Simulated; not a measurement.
# Magnetic transition of Mn[N(CN)₂]₂ from computed couplings

Mn[N(CN)₂]₂ (space group Pnnm, No. 58); a = 6.262 Å, b = 7.443 Å and c = 7.521 Å. Exchange couplings were computed with PBEsol+U (a plane-wave cutoff of 420 eV and 6 × 4 × 4 k-points), with U = 4 eV on Mn d, in the antiferromagnetic state. A classical Heisenberg model with these couplings (pairs out to 7.5 Å, 576 spins in a periodic cell) was then sampled by Monte Carlo. The order parameter is 1 when all spins follow the pattern of the state that the couplings come from.

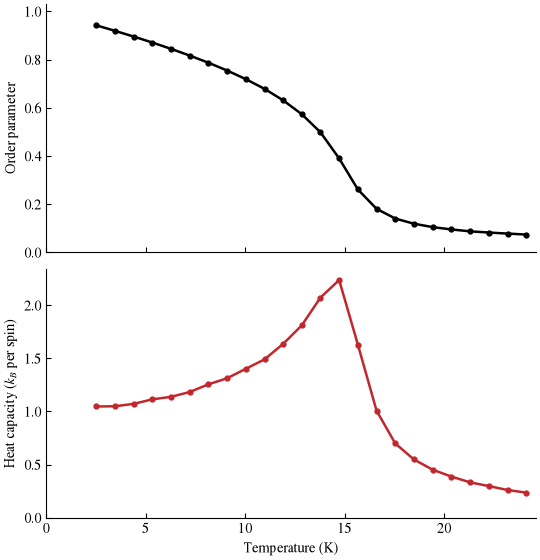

**Read the transition temperature off the plots.** The heat capacity is highest at 15 K, and the order parameter falls through one half at 14 K.

**Mean-field theory with the same couplings gives 21 K. How far is that from the simulation, and why?** It lies 42 % above the peak. Mean-field theory leaves out fluctuations; the small cell also moves the peak down by a few per cent.

The heat capacity tends to about 1 k_B per spin at low temperature, as it must for classical spins; real, quantum spins freeze out and it goes to zero. Whether the real crystal orders in this way isn't compared here. The cell is a computed one from the Materials Project, not a measured one.

Measured cost: 5.3 min on 16 threads of Arm Neoverse V2, shared host (SCF, exchange couplings and bands, from a saved state, PBEsol+U, spin-polarised, MnC4N6, 22 atoms, k-mesh 6×4×4, cutoff 420 eV). The earlier runs whose files it reads are not counted.
